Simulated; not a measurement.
MgC$_{12}$ (charge +2): single-point calculation

System: MgC$_{12}$ (defect cell, 13 atoms in the cell, total charge +2).
Method: DFT PBEsol, scalar-relativistic, plane waves, PAW, PAW set soft_1, no spin polarisation.

The structure derives from an entry of the Crystallography Open Database. Figures and captions count atoms from 1; the log counts them from 0 in places.

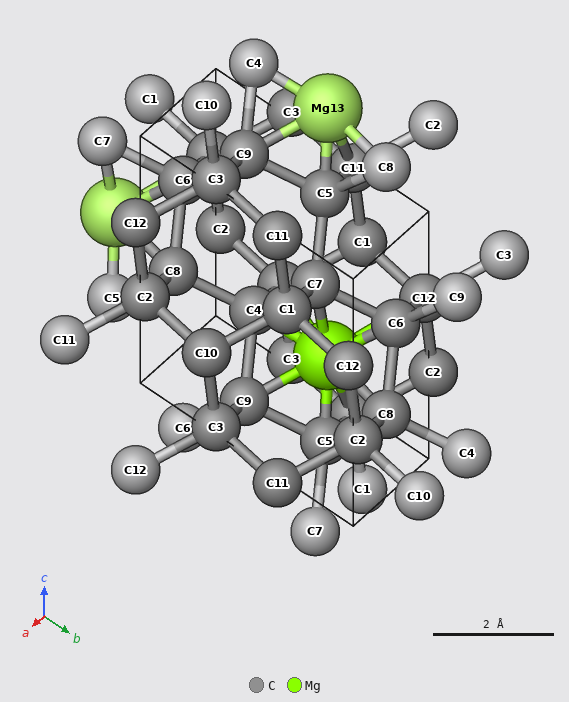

*The structure as given in the input (ball-and-stick view of the cell of the calculation, seen slightly off an axis; neighbours outside the cell are drawn fainter; atoms are numbered from 1 in the order of the input).*

Key numbers:

```json
{"quantity": "outcome", "value": "converged"}
{"quantity": "electrons treated", "value": "56"}
{"quantity": "free energy", "value": "−4881.1537 eV"}
{"quantity": "Fermi energy", "value": "17.015 eV"}
{"quantity": "gap on the k-point mesh", "value": "3.10 eV"}
{"quantity": "pressure", "value": "148.49 GPa"}
{"quantity": "largest force (length of the vector)", "value": "19.786 eV/Å"}
{"quantity": "hardware", "value": "4 threads of AMD EPYC (Zen 3), 24 GiB of memory available, shared host"}
{"quantity": "wall time", "value": "2.4 s (CPU time 8.2 s)"}
{"quantity": "peak memory", "value": "0.43 GiB"}
```

Remarks:

Warnings of the run: the PAW datasets were made with another functional.

Input file:
```yaml
crystal:
  lattice:
    - [0.0, 0.0, -4.1605867601]
    - [-3.7480590875, -2.163942923, 0.0]
    - [0.0, 4.3278858462, 0.0]
  atoms:
    - { symbol: C, position: [0.9371996053, 0.6666666667, 0.6666666667] }
    - { symbol: C, position: [0.9371996053, 0.0, 0.3333333333] }
    - { symbol: C, position: [0.9371996053, 0.3333333333, 0.0] }
    - { symbol: C, position: [0.4371996053, 0.3333333333, 0.3333333333] }
    - { symbol: C, position: [0.4371996053, 0.6666666667, 0.0] }
    - { symbol: C, position: [0.4371996053, 0.0, 0.6666666667] }
    - { symbol: C, position: [0.5628003947, 0.6666666667, 0.6666666667] }
    - { symbol: C, position: [0.5628003947, 0.0, 0.3333333333] }
    - { symbol: C, position: [0.5628003947, 0.3333333333, 0.0] }
    - { symbol: C, position: [0.0628003947, 0.3333333333, 0.3333333333] }
    - { symbol: C, position: [0.0628003947, 0.6666666667, 0.0] }
    - { symbol: C, position: [0.0628003947, 0.0, 0.6666666667] }
    - { symbol: Mg, position: [-0.6038662719, 0.6666666667, -0.6666666667] }
total_charge: 2
basis:
  ecutwfc: 420
kpoints:
  mp_grid: { grid: [4, 6, 6] }
hamiltonian:
  xc: pbesol
  pseudopotentials: { kind: paw, paw: { folder: soft_1 } }
scf:
  occupations: { method: gaussian, width: 0.05 }
output:
  forces: true
  stress: true
  eigenvalues: true
  write_density: true
  write_potential: true
  elf: true
  volumetric_format: npy
```

Command:
```bash
dft run input.yaml --threads 4 --pin off --max-ram 8192MiB --backend cpu --events-out ev --progress --plain --runs-dir out
```

What the program printed:
```
Warning: [file] the record states the generating functional pbe (its physics header spells it `PBE`), which answers neither for hamiltonian.xc's functional nor for the pbesol family's — results may be inconsistent (PPs are generated against a specific XC)
Warning: [file] the record states the generating functional pbe (its physics header spells it `PBE`), which answers neither for hamiltonian.xc's functional nor for the pbesol family's — results may be inconsistent (PPs are generated against a specific XC)
Engine: dft, x86_64-unknown-linux-gnu
Pseudopotentials: kind: paw
Pseudopotential: C, paw, valence charge 4, recommended cutoff 420 eV (normal), [file]
Pseudopotential: Mg, paw, valence charge 10, recommended cutoff 420 eV (normal), [file]
Functional definition: PBEsol
  exchange = pbesol_x
  correlation = pbesol_c
Crystal: 13 atoms, lattice volume = 67.490 Å³
Basis set: ecut = 420 eV, 1291 PW (Γ), exchange–correlation on 60×60×60 points (8 copies of the dense FFT grid, shifted against one another)
Bands: 41, of which v1, the nominal top of the filled ones, is band 28 counted from 1 (27 counted from 0)
Symmetry: 6 space group operations
Space group: P31m (ITA 157), of the structure as read, at distance tolerance 4.1e-5 Å
k-points: 24 of 144 (time reversal used)
Non-local potential: C, projectors of the file, l = 0: 2, l = 1: 2, l = 2: 1
Non-local potential: Mg, projectors of the file, l = 0: 3, l = 1: 2, l = 2: 1
PAW form: soft (Blöchl's): semilocal exchange-correlation on the pseudo side does not see the compensation charge
PAW frozen core: C, regenerated for the run's functional, and the local potential with it (the file was generated under x = pbe(κ = 0.804, μ = 0.2195149727645171), c = pbe(β = 0.06672455060314922))
PAW frozen core: Mg, regenerated for the run's functional, and the local potential with it (the file was generated under x = pbe(κ = 0.804, μ = 0.2195149727645171), c = pbe(β = 0.06672455060314922))
PAW one-centre angular grid: C, 110 points (default); XC on 64 Gauss nodes
PAW one-centre angular grid: Mg, 110 points (default); XC on 64 Gauss nodes
Initial density: superposition of atomic densities (chi_scale 0.1, normalization cell, long waves kept (reshape's long-wave potential 0.01 eV rms))
Initial wavefunctions: pseudopotential atomic-orbital guess
Functional: x = pbesol(κ = 0.804, μ = 0.12345679012345678), c = pbesol(β = 0.046)
SCF iter   1: F=—  HF=-4891.750219 eV  |F-HF|=—  |Δ(HF+E_count)|=         —  Δρ=1.86e-1  dr2=2.63e1  ethr=3.10e-3  ⟨swp⟩=6.8  Hψ=4876  notcnv=0  defer=23
preconditioner: auto → Resta (q_TF=auto, 2.645 Å⁻¹)  ε∞=4.4  [insulator: Δε(μ)=2.603 eV  Ē_g=16.948 eV  σ=0.050 eV  W_gap=1.00  n_scr=20 (ndim 8)  ℏωp=31.3 eV  f_vac=0.000  D(μ)=0.00/eV (n_scr^D=0)  ε∞_Penn≈4.4]
SCF iter   2: F=—  HF=-4883.681362 eV  |F-HF|=—  |Δ(HF+E_count)|=    8.07e0  Δρ=9.47e-2  dr2=6.65e0  ethr=3.10e-3  ⟨swp⟩=4.0  Hψ=2225  notcnv=0  defer=164
SCF iter   3: F=—  HF=-4881.160759 eV  |F-HF|=—  |Δ(HF+E_count)|=    2.52e0  Δρ=1.62e-2  dr2=1.44e-1  ethr=3.10e-3  ⟨swp⟩=3.6  Hψ=1987  notcnv=0  defer=156
SCF iter   4: F=—  HF=-4881.150834 eV  |F-HF|=—  |Δ(HF+E_count)|=   9.93e-3  Δρ=4.79e-3  dr2=1.03e-2  ethr=2.57e-4  ⟨swp⟩=3.2  Hψ=1903  notcnv=0  defer=155
SCF iter   5: F=—  HF=-4881.153395 eV  |F-HF|=—  |Δ(HF+E_count)|=   2.56e-3  Δρ=1.05e-3  dr2=5.55e-4  ethr=1.84e-5  ⟨swp⟩=2.0  Hψ=1295  notcnv=0  defer=155
SCF iter   6: F=—  HF=-4881.153698 eV  |F-HF|=—  |Δ(HF+E_count)|=   3.03e-4  Δρ=2.29e-4  dr2=2.08e-5  ethr=9.92e-7  ⟨swp⟩=2.0  Hψ=1487  notcnv=0  defer=155
SCF iter   7: F=—  HF=-4881.153698 eV  |F-HF|=—  |Δ(HF+E_count)|=   1.78e-7  Δρ=6.15e-5  dr2=2.02e-6  ethr=3.71e-8  ⟨swp⟩=2.0  Hψ=1556  notcnv=0  defer=155
SCF iter   8: F=—  HF=-4881.153698 eV  |F-HF|=—  |Δ(HF+E_count)|=   3.05e-8  Δρ=1.62e-5  dr2=1.33e-7  ethr=3.61e-9  ⟨swp⟩=2.0  Hψ=1404  notcnv=0  defer=155
SCF iter   9: F=-4881.153698 eV  HF=-4881.153698 eV  |F-HF|=4.12e-10  |Δ(HF+E_count)|=   7.88e-9  Δρ=3.62e-6  dr2=4.76e-9  ethr=1.79e-10  ⟨swp⟩=17.6  Hψ=7928  notcnv=0
SCF 1 converged in 9 iterations: F = -4881.153698 eV  dr2 = 4.76e-9
  greatest PAW one-centre occupation: 1.015 electrons in one spin orbital (limit 2), on the Mg atom at site 12 (counted from 0), in its partial waves of l = 1
```

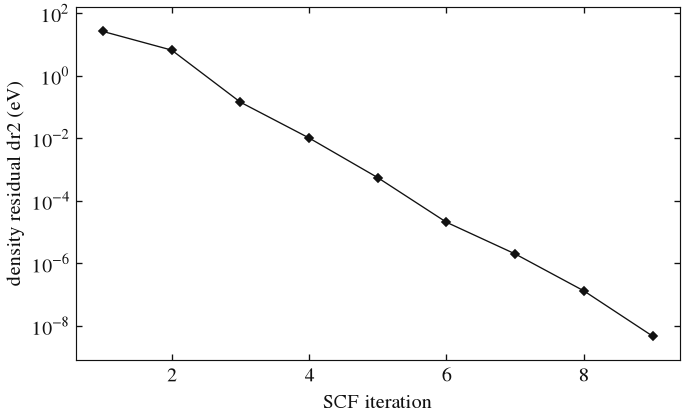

*Convergence of the self-consistent field: density residual dr2 against the SCF iteration.*

The residual falls at every step.

```
SCF converged after 9 iterations
Free energy (F): -4881.153698 eV
Harris-Foulkes:  -4881.153698 eV  (|F-HF|=4.12e-10)
Internal energy: -4881.153698 eV  (E = F + TS)
E sigma→0 (E₀):  -4881.153698 eV
Fermi energy:    17.015038 eV
--- Per-component energies (eV) ---
  E_band       = 14.853396
  E_kinetic    = 1151.411508
  E_local      = -2423.080523  (includes V_loc(G=0)·N_el)
  E_nonlocal   = 474.768443
  E_hartree    = 824.971342
  E_xc         = -588.776047
  E_vxc        = -730.639944  (∫ρ·V_xc dr)
  E_paw        = -1429.343749  (= ΣΔE_a)
  E_vpaw       = -107.547451  (= ΣTr[D̂ρ^β])
  E_aug_tail   = 0.000111  (compensation charges beyond the density's cutoff)
  E_ewald      = -2891.416850
  E_core_change = 0.312068  (= ΣΔE_core)
  E_smearing   = -0.000000  (= −TS)
  E_closure    = -0.000000  (closes the sum)
  E_deformation_potential = 50.703224  (in the stress; not in F)
  Σ components = -4881.153698   (vs F -4881.153698, Δ=0.00e0)
--- Forces (eV/Å), atoms counted from 1 ---
  atom   1  C      0.00000000     0.47665831    -0.40641883
  atom   2  C     -0.41279820    -0.23832915    -0.40641883
  atom   3  C      0.41279820    -0.23832915    -0.40641883
  atom   4  C     16.64216394     9.60835783    -2.79372957
  atom   5  C     -0.00000000   -19.21671566    -2.79372957
  atom   6  C    -16.64216394     9.60835783    -2.79372957
  atom   7  C      0.00000000     9.94883852    -5.04228770
  atom   8  C     -8.61594689    -4.97441926    -5.04228770
  atom   9  C      8.61594689    -4.97441926    -5.04228770
  atom  10  C      1.18660816     0.68508854     1.64722849
  atom  11  C     -0.00000000    -1.37017708     1.64722849
  atom  12  C     -1.18660816     0.68508854     1.64722849
  atom  13  Mg    -0.00000000    -0.00000000    19.78563918
  max |Σ_I F_I| component: 1.64e-5 eV/Å
--- Stress (GPa, compression-positive) ---
      187.157879       0.000000      -0.000000
        0.000000     187.157879       0.000000
       -0.000000       0.000000      71.145560
  P = ⅓ Tr σ = 148.4871 GPa (1484.871 kbar)
--- Band table (eV; the first three rows and the last of 24) ---
  k-point 0: bands = ["-60.1718", "-27.6908", "-27.6908", "-26.7705", "-6.2050", "-0.4776", "0.8005", "0.8005", "1.0686", "1.0686", "1.7702", "4.5624", "4.6213", "5.4596", "5.4596", "6.1479", "6.1479", "7.8954", "7.8954", "8.4740", "8.4740", "8.7109", "8.8202", "11.6508", "11.6508", "15.0230", "15.4662", "15.4662", "18.5633", "19.2152", "20.5126", "20.5126", "20.5229", "23.5004", "24.9786", "24.9786", "26.2942", "26.2942", "26.9970", "26.9970", "27.5326"]
  k-point 1: bands = ["-60.1718", "-27.6912", "-27.6909", "-26.7704", "-5.9670", "-0.7132", "-0.2736", "-0.0450", "1.2939", "1.9788", "2.2493", "4.2802", "4.8788", "5.3503", "5.5944", "6.0990", "6.6215", "7.1759", "7.4525", "9.0379", "9.3084", "9.5502", "9.8241", "10.7734", "11.3124", "14.5438", "14.6670", "15.0448", "19.0781", "19.8046", "20.6012", "20.9103", "20.9778", "24.1215", "24.2644", "25.2180", "25.4507", "25.7532", "26.0908", "26.2002", "26.5230"]
  k-point 2: bands = ["-60.1718", "-27.6920", "-27.6909", "-26.7704", "-5.2632", "-2.5301", "-0.6320", "0.3300", "0.9501", "2.5750", "2.6955", "3.6341", "4.3793", "5.5824", "5.7485", "6.2762", "6.9524", "8.0049", "8.4191", "9.0309", "9.3347", "10.2867", "10.6636", "11.1092", "11.6147", "12.6558", "13.6292", "14.0258", "20.2452", "20.6362", "21.3099", "21.3656", "21.7149", "22.0348", "24.0355", "24.5302", "24.8686", "25.0534", "25.5050", "25.7620", "26.1781"]
  k-point 23: bands = ["-60.1717", "-27.6915", "-27.6915", "-26.7727", "-2.4001", "-1.9811", "-1.9811", "-1.6607", "-1.3604", "-1.3604", "4.9295", "4.9295", "6.2218", "6.3204", "6.3204", "6.5568", "9.7771", "9.7771", "9.7957", "10.0959", "10.2326", "10.2326", "10.3691", "10.4357", "10.4357", "11.6008", "11.6008", "11.7864", "20.1438", "20.1438", "21.0496", "21.7271", "21.7370", "21.7370", "23.4907", "23.4907", "23.7814", "23.8620", "23.8620", "24.5491", "26.0286"]
```

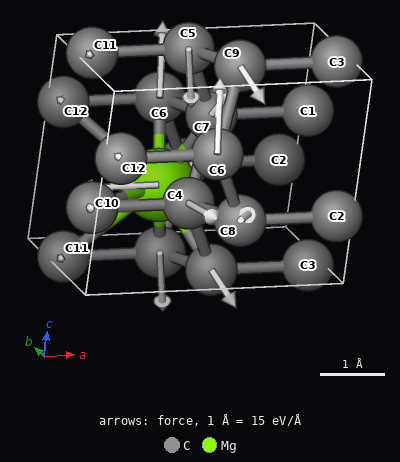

*Forces on the atoms as white arrows (ball-and-stick view of the cell of the calculation, seen slightly off an axis; atoms are numbered from 1 in the order of the input); the smallest are left out.*

The largest act on Mg13 (19.79 eV/Å); C4, C5, C6 (19.42 eV/Å); C7, C8, C9 (11.15 eV/Å). The geometry is not a stationary point of this energy.

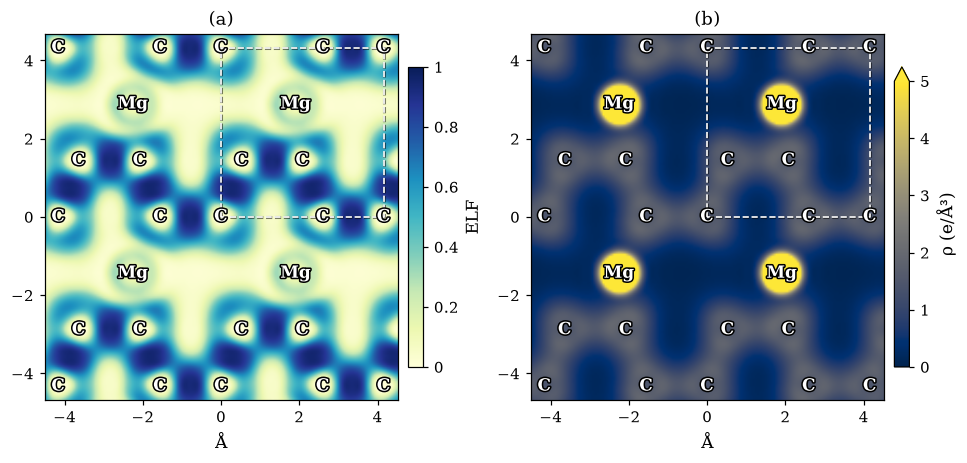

*(a) electron localisation function; (b) valence pseudo-density on the (010) plane of the calculation cell.*

Mg–C (1.45 Å): ρ at the midpoint is about 1.2 e/Å³; the ELF is about 0.30 at the midpoint. Mg–C (1.60 Å): ρ is about 0.97 e/Å³ halfway; the ELF is about 0.35 at the midpoint. Away from the nuclei the density in this plane falls to 0.08 e/Å³ at its lowest. Core electrons are frozen (PAW), so the fields are smoothed inside the atomic spheres.
